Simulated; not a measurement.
# SbAs4Au: one candidate of a structure search, part 2 of 3

The task: take a trial cell of SbAs4Au to zero force and stress.

DFT PBE, scalar-relativistic, plane waves, PAW.

## 3. Rough relaxation on the coarse mesh

input.yaml

```yaml
crystal:
  lattice:
    - [0.0, 4.11538366, 4.11538366]
    - [4.11538366, 0.0, 4.11538366]
    - [4.11538366, 4.11538366, 0.0]
  atoms:
    - { symbol: Sb, position: [0.0, 0.0, 0.0] }
    - { symbol: As, position: [0.87376502, 0.37541166, 0.37541166] }
    - { symbol: As, position: [0.37541166, 0.37541166, 0.37541166] }
    - { symbol: As, position: [0.37541166, 0.87376502, 0.37541166] }
    - { symbol: As, position: [0.37541166, 0.37541166, 0.87376502] }
    - { symbol: Au, position: [0.75, 0.75, 0.75] }
basis:
  ecutwfc: 420
kpoints:
  mp_grid: { grid: [4, 4, 4] }
hamiltonian:
  xc: pbe
scf:
  occupations: { method: gaussian, width: 0.1 }
  lower_state_search: "off"
output:
  forces: true
  stress: true
  eigenvalues: true
relax:
  adjacent_minimum: "off"
  f_tol: 0.04
  max_steps: 70
  cell: { stress_tol: 0.4 }
```

Run with:

```console
dft run input.yaml --threads 1 --pin off --max-ram 2048MiB --backend cpu --events-out ev --progress --plain --runs-dir out
```

What it wrote:

```text
Warning: RAYON_NUM_THREADS=1 ignored (pool sized by the plan → 1); use --threads N
Engine: dft, aarch64-unknown-linux-gnu
Pseudopotentials: kind: paw
Pseudopotential: Sb, paw, valence charge 15, recommended cutoff 420 eV (normal), Sb.paw
Pseudopotential: As, paw, valence charge 15, recommended cutoff 420 eV (normal), As.paw
Pseudopotential: Au, paw, valence charge 19, recommended cutoff 420 eV (normal), Au.paw
Functional definition: PBE
  parameter kappa = 0.804
  parameter beta = 0.06672455060314922
  exchange = pbe_x(kappa = kappa, mu = beta*pi^2/3)
  correlation = pbe_c(beta = beta)
Crystal: 6 atoms, lattice volume = 139.399 Å³
Basis set: ecut = 420 eV, 2733 PW (Γ), exchange–correlation on 80×80×80 points (8 copies of the dense FFT grid, shifted against one another)
Bands: 57, of which v1, the nominal top of the filled ones, is band 47 counted from 1 (46 counted from 0)
Symmetry: 24 space group operations
Space group: F-43m (ITA 216), of the structure as read, at distance tolerance 5.2e-5 Å
k-points: 8 of 64 (time reversal used)
Non-local potential: Sb, projectors of the file, l = 0: 2, l = 1: 2, l = 2: 2, l = 3: 2
Non-local potential: As, projectors of the file, l = 0: 2, l = 1: 2, l = 2: 3, l = 3: 1
Non-local potential: Au, projectors of the file, l = 0: 3, l = 1: 2, l = 2: 2, l = 3: 1
PAW form: soft (Blöchl's): semilocal exchange-correlation on the pseudo side does not see the compensation charge
PAW one-centre angular grid: Sb, 590 points (default); XC on 64 Gauss nodes
PAW one-centre angular grid: As, 590 points (default); XC on 64 Gauss nodes
PAW one-centre angular grid: Au, 590 points (default); XC on 64 Gauss nodes
Initial density: superposition of atomic densities (neutral atoms: chi_scale 0, normalization atom), corrected by the library's trained network
Initial wavefunctions: pseudopotential atomic-orbital guess
Functional: x = pbe(κ = 0.804, μ = 0.2195149727645171), c = pbe(β = 0.06672455060314922)
SCF iter   1: F=—  HF=-39055.399203 eV  |F-HF|=—  |Δ(HF+E_count)|=         —  Δρ=5.38e-3  dr2=1.45e-1  ethr=1.77e-3  ⟨swp⟩=7.2  Hψ=1618  notcnv=0  defer=3
preconditioner: auto → Resta (q_TF=auto, 2.555 Å⁻¹)  ε∞=7.0  [insulator: Δε(μ)=0.380 eV  Ē_g=7.734 eV  σ=0.100 eV  W_gap=0.79  n_scr=50 (ndim 8)  ℏωp=18.9 eV  f_vac=0.000  D(μ)=3.06/eV (n_scr^D=14)  ε∞_Penn≈7.0]
SCF iter   2: F=—  HF=-39055.371541 eV  |F-HF|=—  |Δ(HF+E_count)|=   2.77e-2  Δρ=2.09e-3  dr2=2.06e-2  ethr=1.54e-4  ⟨swp⟩=1.1  Hψ=529  notcnv=0  defer=4
SCF iter   3: F=—  HF=-39055.367028 eV  |F-HF|=—  |Δ(HF+E_count)|=   4.51e-3  Δρ=4.89e-4  dr2=3.99e-4  ethr=2.19e-5  ⟨swp⟩=2.0  Hψ=550  notcnv=0  defer=4
SCF iter   4: F=—  HF=-39055.366996 eV  |F-HF|=—  |Δ(HF+E_count)|=   3.24e-5  Δρ=2.25e-4  dr2=5.59e-5  ethr=4.25e-7  ⟨swp⟩=2.0  Hψ=781  notcnv=0  defer=4
SCF iter   5: F=—  HF=-39055.367015 eV  |F-HF|=—  |Δ(HF+E_count)|=   1.86e-5  Δρ=5.20e-5  dr2=3.95e-6  ethr=5.94e-8  ⟨swp⟩=2.2  Hψ=719  notcnv=0  defer=4
SCF iter   6: F=—  HF=-39055.367015 eV  |F-HF|=—  |Δ(HF+E_count)|=   3.19e-8  Δρ=2.15e-5  dr2=6.09e-7  ethr=4.20e-9  ⟨swp⟩=2.0  Hψ=784  notcnv=0  defer=4
SCF iter   7: F=-39055.367015 eV  HF=-39055.367015 eV  |F-HF|=1.14e-8  |Δ(HF+E_count)|=   3.83e-8  Δρ=6.66e-6  dr2=5.32e-8  ethr=1.06e-10  ⟨swp⟩=10.0  Hψ=2114  notcnv=0
SCF 1 converged in 7 iterations: F = -39055.367015 eV  dr2 = 5.32e-8
relax step   1: F+E_penalty+E_count = -39055.36701472 eV  Δ(F+E_penalty+E_count) = +0.000e0 eV  max|allowed force component| = 1.701e-2 eV/Å  Δτ_max = 0.0000 Å  P = -6.233 GPa  Ω = 139.399 Å³  (7 SCF iters, dr2 threshold 1.00e-7 eV, accepted)
Crystal: 6 atoms, lattice volume = 120.599 Å³
Basis set: ecut = 420 eV, 2397 PW (Γ), exchange–correlation on 80×80×80 points (8 copies of the dense FFT grid, shifted against one another)
Initial density: handed on by an earlier stage of this run
Initial wavefunctions: those handed on with the density
iter 1 solved again at ethr=4.05e-4 eV; its pass at ethr=3.10e-3 eV (dr2=3.81e-1 eV) is discarded
SCF iter   1: F=—  HF=-39055.688587 eV  |F-HF|=—  |Δ(HF+E_count)|=         —  Δρ=1.10e-2  dr2=3.91e-1  ethr=4.05e-4  ⟨swp⟩=1.2  Hψ=2073  notcnv=0
preconditioner: auto → Resta (q_TF=auto, 2.617 Å⁻¹)  ε∞=6.9  [insulator: Δε(μ)=0.327 eV  Ē_g=8.382 eV  σ=0.100 eV  W_gap=0.81  n_scr=26 (ndim 8)  ℏωp=20.3 eV  f_vac=0.000  D(μ)=3.29/eV (n_scr^D=14)  ε∞_Penn≈6.9]
SCF iter   2: F=—  HF=-39055.609672 eV  |F-HF|=—  |Δ(HF+E_count)|=   7.89e-2  Δρ=3.27e-3  dr2=2.06e-2  ethr=4.05e-4  ⟨swp⟩=2.0  Hψ=612  notcnv=0
SCF iter   3: F=—  HF=-39055.604785 eV  |F-HF|=—  |Δ(HF+E_count)|=   4.89e-3  Δρ=1.60e-3  dr2=5.37e-3  ethr=2.20e-5  ⟨swp⟩=1.0  Hψ=528  notcnv=0
SCF iter   4: F=—  HF=-39055.603156 eV  |F-HF|=—  |Δ(HF+E_count)|=   1.63e-3  Δρ=2.10e-4  dr2=5.09e-5  ethr=5.71e-6  ⟨swp⟩=2.0  Hψ=813  notcnv=0
SCF iter   5: F=—  HF=-39055.603126 eV  |F-HF|=—  |Δ(HF+E_count)|=   2.96e-5  Δρ=7.36e-5  dr2=7.34e-6  ethr=5.41e-8  ⟨swp⟩=2.0  Hψ=780  notcnv=0
SCF iter   6: F=-39055.603122 eV  HF=-39055.603122 eV  |F-HF|=7.37e-8  |Δ(HF+E_count)|=   3.85e-6  Δρ=2.35e-5  dr2=5.03e-7  ethr=6.38e-10  ⟨swp⟩=7.6  Hψ=2148  notcnv=0
SCF 2 converged in 6 iterations: F = -39055.603122 eV  dr2 = 5.03e-7
relax step   2: F+E_penalty+E_count = -39055.60312232 eV  Δ(F+E_penalty+E_count) = -2.361e-1 eV  max|allowed force component| = 2.240e-2 eV/Å  Δτ_max = 0.0005 Å  P = +3.624 GPa  Ω = 120.599 Å³  energy of the carried Pulay correction = +3.616e-3 eV  (6 SCF iters, dr2 threshold 6.00e-7 eV, accepted)
Crystal: 6 atoms, lattice volume = 126.888 Å³
Basis set: ecut = 420 eV, 2445 PW (Γ), exchange–correlation on 80×80×80 points (8 copies of the dense FFT grid, shifted against one another)
iter 1 solved again at ethr=5.39e-5 eV; its pass at ethr=3.10e-3 eV (dr2=5.07e-2 eV) is discarded
SCF iter   1: F=—  HF=-39055.669770 eV  |F-HF|=—  |Δ(HF+E_count)|=         —  Δρ=3.76e-3  dr2=5.20e-2  ethr=5.39e-5  ⟨swp⟩=1.1  Hψ=2021  notcnv=0
preconditioner: auto → Resta (q_TF=auto, 2.595 Å⁻¹)  ε∞=6.7  [insulator: Δε(μ)=0.224 eV  Ē_g=8.252 eV  σ=0.100 eV  W_gap=0.79  n_scr=26 (ndim 8)  ℏωp=19.8 eV  f_vac=0.000  D(μ)=3.31/eV (n_scr^D=14)  ε∞_Penn≈6.7]
SCF iter   2: F=—  HF=-39055.658578 eV  |F-HF|=—  |Δ(HF+E_count)|=   1.12e-2  Δρ=1.21e-3  dr2=4.07e-3  ethr=5.39e-5  ⟨swp⟩=2.0  Hψ=526  notcnv=0
SCF iter   3: F=—  HF=-39055.657543 eV  |F-HF|=—  |Δ(HF+E_count)|=   1.03e-3  Δρ=5.66e-4  dr2=7.51e-4  ethr=4.33e-6  ⟨swp⟩=1.9  Hψ=463  notcnv=0
SCF iter   4: F=—  HF=-39055.657317 eV  |F-HF|=—  |Δ(HF+E_count)|=   2.26e-4  Δρ=8.72e-5  dr2=8.72e-6  ethr=7.99e-7  ⟨swp⟩=2.0  Hψ=835  notcnv=0
SCF iter   5: F=—  HF=-39055.657317 eV  |F-HF|=—  |Δ(HF+E_count)|=   5.77e-7  Δρ=3.47e-5  dr2=1.62e-6  ethr=6.38e-10  ⟨swp⟩=7.4  Hψ=2096  notcnv=0
SCF iter   6: F=-39055.657316 eV  HF=-39055.657316 eV  |F-HF|=4.29e-8  |Δ(HF+E_count)|=   4.46e-7  Δρ=1.07e-5  dr2=1.66e-7  ethr=6.38e-10  ⟨swp⟩=5.0  Hψ=1760  notcnv=0
SCF 3 converged in 6 iterations: F = -39055.657316 eV  dr2 = 1.66e-7
relax step   3: F+E_penalty+E_count = -39055.65731621 eV  Δ(F+E_penalty+E_count) = -5.419e-2 eV  max|allowed force component| = 1.201e-2 eV/Å  Δτ_max = 0.0018 Å  P = -0.614 GPa  Ω = 126.888 Å³  energy of the carried Pulay correction = +2.349e-3 eV  (6 SCF iters, dr2 threshold 6.00e-7 eV, accepted)
Crystal: 6 atoms, lattice volume = 125.939 Å³
iter 1 solved again at ethr=9.47e-7 eV; its pass at ethr=3.10e-3 eV (dr2=8.90e-4 eV) is discarded
SCF iter   1: F=—  HF=-39055.659773 eV  |F-HF|=—  |Δ(HF+E_count)|=         —  Δρ=5.62e-4  dr2=1.11e-3  ethr=9.47e-7  ⟨swp⟩=2.0  Hψ=1920  notcnv=0
preconditioner: auto → Resta (q_TF=auto, 2.598 Å⁻¹)  ε∞=6.8  [insulator: Δε(μ)=0.272 eV  Ē_g=8.242 eV  σ=0.100 eV  W_gap=0.80  n_scr=26 (ndim 8)  ℏωp=19.9 eV  f_vac=0.000  D(μ)=3.27/eV (n_scr^D=14)  ε∞_Penn≈6.8]
SCF iter   2: F=—  HF=-39055.659536 eV  |F-HF|=—  |Δ(HF+E_count)|=   2.37e-4  Δρ=1.81e-4  dr2=7.55e-5  ethr=9.47e-7  ⟨swp⟩=2.0  Hψ=532  notcnv=0
SCF iter   3: F=—  HF=-39055.659543 eV  |F-HF|=—  |Δ(HF+E_count)|=   6.36e-6  Δρ=8.37e-5  dr2=1.63e-5  ethr=8.03e-8  ⟨swp⟩=1.8  Hψ=505  notcnv=0
SCF iter   4: F=-39055.659538 eV  HF=-39055.659538 eV  |F-HF|=2.94e-7  |Δ(HF+E_count)|=   4.83e-6  Δρ=1.37e-5  dr2=2.49e-7  ethr=6.38e-10  ⟨swp⟩=4.2  Hψ=2133  notcnv=0
SCF 4 converged in 4 iterations: F = -39055.659538 eV  dr2 = 2.49e-7
relax step   4: F+E_penalty+E_count = -39055.65953768 eV  Δ(F+E_penalty+E_count) = -2.221e-3 eV  max|allowed force component| = 7.288e-3 eV/Å  Δτ_max = 0.0010 Å  P = -0.047 GPa  Ω = 125.939 Å³  energy of the carried Pulay correction = +2.537e-3 eV  (4 SCF iters, dr2 threshold 6.00e-7 eV, accepted)
Initial wavefunctions: pseudopotential atomic-orbital guess (no wavefunctions were taken with the density)
iter 1 solved again at ethr=2.11e-8 eV; its pass at ethr=3.10e-3 eV (dr2=1.99e-5 eV) is discarded
SCF iter   1: F=—  HF=-39055.657075 eV  |F-HF|=—  |Δ(HF+E_count)|=         —  Δρ=1.19e-4  dr2=3.41e-6  ethr=2.11e-8  ⟨swp⟩=4.0  Hψ=2883  notcnv=0
preconditioner: auto → Resta (q_TF=auto, 2.598 Å⁻¹)  ε∞=6.8  [insulator: Δε(μ)=0.266 eV  Ē_g=8.248 eV  σ=0.100 eV  W_gap=0.80  n_scr=26 (ndim 8)  ℏωp=19.9 eV  f_vac=0.000  D(μ)=3.28/eV (n_scr^D=14)  ε∞_Penn≈6.8]
SCF iter   2: F=—  HF=-39055.657086 eV  |F-HF|=—  |Δ(HF+E_count)|=   1.12e-5  Δρ=6.35e-5  dr2=1.17e-6  ethr=3.62e-9  ⟨swp⟩=2.0  Hψ=809  notcnv=0
SCF iter   3: F=—  HF=-39055.657087 eV  |F-HF|=—  |Δ(HF+E_count)|=   1.11e-6  Δρ=1.89e-5  dr2=1.20e-7  ethr=1.24e-9  ⟨swp⟩=2.0  Hψ=819  notcnv=0
SCF iter   4: F=—  HF=-39055.657087 eV  |F-HF|=—  |Δ(HF+E_count)|=   7.38e-8  Δρ=2.76e-6  dr2=7.40e-9  ethr=1.28e-10  ⟨swp⟩=2.0  Hψ=834  notcnv=0
SCF iter   5: F=-39055.657087 eV  HF=-39055.657087 eV  |F-HF|=1.78e-9  |Δ(HF+E_count)|=  9.46e-10  Δρ=1.08e-6  dr2=2.11e-9  ethr=4.09e-12  ⟨swp⟩=4.4  Hψ=1527  notcnv=0
SCF 5 converged in 5 iterations: F = -39055.657087 eV  dr2 = 2.11e-9
relax step   5: F+E_penalty+E_count = -39055.65708702 eV  Δ(F+E_penalty+E_count) = +2.451e-3 eV  max|allowed force component| = 7.297e-3 eV/Å  Δτ_max = 0.0000 Å  P = -0.049 GPa  Ω = 125.939 Å³  stress off target by 4.87e-2 GPa  SCF on the basis re-selected at this cell (its energy is not comparable with the rows above)  (5 SCF iters)
basis re-selected at this cell: Δ(F+E_penalty+E_count) = +2.451e-3 eV, ΔP = -0.002 GPa vs the last step (what re-selecting the basis moved, of the pressure what is left beyond the Pulay correction that the steps carried, after the strain that the cell walked since its last selection, with what the two solves' SCF thresholds leave and, on support functions, any second-order correction that the steps lacked; it is no measure of the basis error at this ecutwfc). This SCF's stress stands 4.87e-2 GPa from its target on what of the cell is left free (relax.cell.stress_tol is 4.00e-1 GPa) and its largest allowed force component is 7.30e-3 eV/Å (relax.f_tol is 4.00e-2 eV/Å): within both
SCF converged after 5 iterations
Free energy (F): -39055.657087 eV
Harris-Foulkes:  -39055.657087 eV  (|F-HF|=1.78e-9)
Internal energy: -39055.640702 eV  (E = F + TS)
E sigma→0 (E₀):  -39055.648894 eV
Entropy (-TS):   -0.016385 eV (-2.731 meV/atom)
Fermi energy:    12.627433 eV
--- Per-component energies (eV) ---
  E_band       = -1291.168288
  E_kinetic    = 1218.687656
  E_local      = -9637.797568  (includes V_loc(G=0)·N_el)
  E_nonlocal   = -2248.854156
  E_hartree    = 4991.236503
  E_xc         = -682.705736
  E_vxc        = -687.121291  (∫ρ·V_xc dr)
  E_paw        = -21616.961768  (= ΣΔE_a)
  E_vpaw       = 81.440317  (= ΣTr[D̂ρ^β])
  E_aug_tail   = 0.001457  (compensation charges beyond the density's cutoff)
  E_ewald      = -11079.247090
  E_smearing   = -0.016385  (= −TS)
  E_closure    = 0.000000  (closes the sum)
  Σ components = -39055.657087   (vs F -39055.657087, Δ=0.00e0)
--- Forces (eV/Å), atoms counted from 1 ---
  atom   1  Sb     0.00000000     0.00000000     0.00000000
  atom   2  As     0.00729675    -0.00729675    -0.00729675
  atom   3  As     0.00729675     0.00729675     0.00729675
  atom   4  As    -0.00729675     0.00729675    -0.00729675
  atom   5  As    -0.00729675    -0.00729675     0.00729675
  atom   6  Au     0.00000000    -0.00000000    -0.00000000
  max |Σ_I F_I| component: 6.19e-17 eV/Å
--- Stress (GPa, compression-positive) ---
       -0.048717       0.000000       0.000000
        0.000000      -0.048717       0.000000
        0.000000       0.000000      -0.048717
  P = ⅓ Tr σ = -0.0487 GPa (-0.487 kbar)
--- Band table (eV; the first three rows and the last of 8) ---
  k-point 0: bands = ["-92.1217", "-43.5832", "-43.5832", "-43.5832", "-23.5238", "-23.5039", "-23.5039", "-23.5039", "-23.5027", "-23.5027", "-23.4633", "-23.4633", "-23.4633", "-23.4508", "-23.4508", "-23.4508", "-23.4504", "-23.4504", "-23.4504", "-23.4481", "-23.4481", "-23.4266", "-23.4266", "-23.4266", "-17.2575", "-17.2575", "-17.2575", "-17.2575", "-17.2575", "-1.8823", "3.2713", "3.2713", "3.2713", "3.8302", "5.6319", "7.1412", "7.1412", "7.1412", "8.2447", "8.2447", "9.8394", "9.8394", "9.8394", "11.1577", "11.1577", "11.4956", "11.6569", "11.6569", "11.6569", "16.1700", "16.1700", "16.1700", "17.0440", "17.0440", "17.0440", "20.8079", "20.9163"]
  k-point 1: bands = ["-92.1217", "-43.5832", "-43.5832", "-43.5832", "-23.5181", "-23.5027", "-23.5027", "-23.5005", "-23.4934", "-23.4934", "-23.4640", "-23.4614", "-23.4614", "-23.4591", "-23.4538", "-23.4538", "-23.4512", "-23.4512", "-23.4504", "-23.4487", "-23.4487", "-23.4348", "-23.4348", "-23.4266", "-17.2576", "-17.2576", "-17.2575", "-17.2574", "-17.2574", "-1.5293", "1.7740", "3.1430", "3.1430", "3.6862", "6.5754", "7.3794", "7.3794", "8.5607", "8.6495", "8.6495", "9.2434", "9.4776", "9.4776", "10.5798", "10.5798", "10.9827", "13.2296", "13.2296", "13.5752", "14.3729", "14.3729", "15.2737", "16.2483", "17.2225", "17.2225", "18.4064", "19.9830"]
  k-point 2: bands = ["-92.1217", "-43.5832", "-43.5832", "-43.5832", "-23.5137", "-23.5021", "-23.5021", "-23.4882", "-23.4771", "-23.4721", "-23.4721", "-23.4687", "-23.4687", "-23.4626", "-23.4569", "-23.4569", "-23.4541", "-23.4541", "-23.4504", "-23.4490", "-23.4490", "-23.4432", "-23.4432", "-23.4266", "-17.2576", "-17.2576", "-17.2575", "-17.2573", "-17.2573", "-0.8942", "0.5081", "3.0292", "3.0292", "3.5149", "6.9487", "7.6056", "7.6056", "8.7583", "8.7583", "9.3750", "9.4783", "9.4783", "10.1518", "11.3054", "11.3054", "11.3510", "11.9498", "11.9498", "13.2070", "13.9715", "14.7684", "14.7684", "16.3309", "17.6594", "17.6594", "18.7461", "18.7461"]
  k-point 7: bands = ["-92.1217", "-43.5832", "-43.5832", "-43.5832", "-23.4988", "-23.4970", "-23.4963", "-23.4962", "-23.4769", "-23.4746", "-23.4737", "-23.4710", "-23.4606", "-23.4605", "-23.4590", "-23.4588", "-23.4530", "-23.4529", "-23.4505", "-23.4496", "-23.4496", "-23.4491", "-23.4416", "-23.4411", "-17.2576", "-17.2575", "-17.2575", "-17.2574", "-17.2572", "-0.0563", "-0.0028", "1.8418", "2.5673", "3.9928", "7.6259", "7.6298", "8.2337", "9.0892", "9.1053", "9.1251", "9.1313", "9.5009", "10.9546", "11.0842", "11.1355", "11.6737", "11.8669", "13.1200", "13.5613", "14.0842", "14.7388", "14.9196", "14.9482", "15.4965", "15.8006", "17.3412", "18.8618"]
--- Relaxed structure (4 steps of the walk, 4 accepted, 1 SCFs on fresh bases) ---
  F+E_penalty+E_count = -39055.65708702 eV   max|allowed force component| = 7.297e-3 eV/Å   (the final SCF, on the basis selected at the relaxed cell)
  cell:  # Å, volume = 125.9393 Å³
    - [-4.0762976263164714e-33, 3.978417702081704, 3.978417702081704]
    - [3.978417702081704, 4.560357969441552e-33, 3.978417702081704]
    - [3.978417702081704, 3.978417702081704, 9.42643826085684e-34]
  atoms:
    - { symbol: Sb, position: [1.5367978286700086e-20, -1.0977127347643239e-20, -1.5367978286700332e-20] }
    - { symbol: As, position: [0.8730844091360189, 0.37563853028799354, 0.37563853028799354] }
    - { symbol: As, position: [0.37563853028799354, 0.37563853028799354, 0.37563853028799354] }
    - { symbol: As, position: [0.37563853028799354, 0.8730844091360189, 0.37563853028799354] }
    - { symbol: As, position: [0.37563853028799354, 0.37563853028799354, 0.8730844091360189] }
    - { symbol: Au, position: [0.75, 0.75, 0.75] }
```

Wall time 30 s (1 thread of Arm Neoverse V2, shared host); peak memory 0.4 GiB.

Relaxation path:

```
step  energy from step 1 (eV/cell)  largest force component (eV/Å)  pressure (GPa)  volume (Å³)
   1                        0.0000                          0.0170           -6.23       139.40
   2                       -0.2361                          0.0224            3.62       120.60
   3                       -0.2903                          0.0120           -0.61       126.89
   4                       -0.2925                          0.0073           -0.05       125.94
   5                       -0.2901                          0.0073           -0.05       125.94
```

Step 1 is the start. Step 5 repeats the geometry before it on a plane-wave basis chosen anew for that cell, so its energy need not be comparable with the rows above.

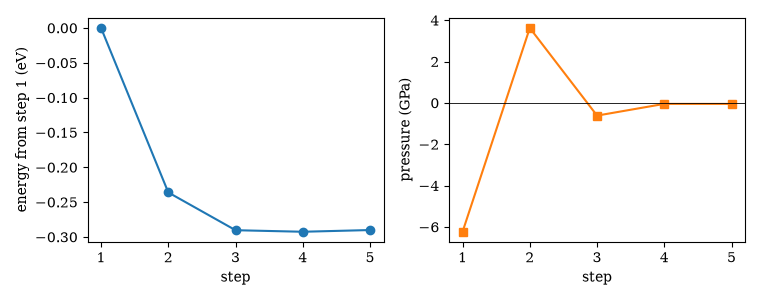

Energy and pressure along the relaxation.

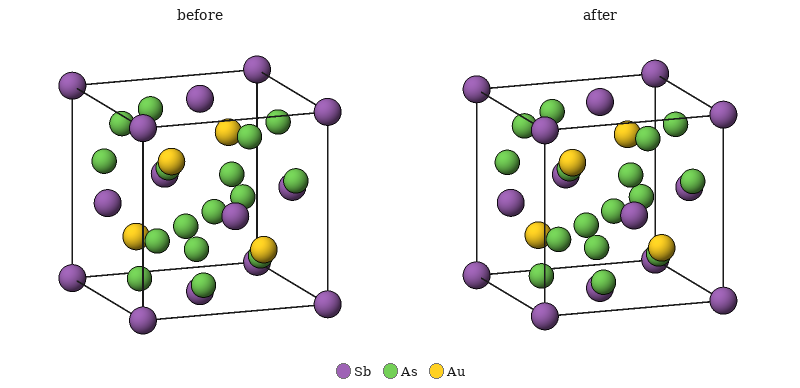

Before and after, at one scale.

Lengths and angles in the start's conventional setting:

|  | before | after | change |
| --- | --- | --- | --- |
| a (Å) | 8.231 | 7.957 | -3.3 % |
| b (Å) | 8.231 | 7.957 | -3.3 % |
| c (Å) | 8.231 | 7.957 | -3.3 % |
| volume (Å³/atom) | 23.23 | 20.99 | -9.7 % |
| shortest distance (Å) | 2.900 | 2.799 | -3.5 % |
| space group (0.01 Å) | F-43m | F-43m | same |

Forces and stress were held to the start's 24 operations: a distortion of lower symmetry was not tested.

(Part 2 of 3 ends here.)
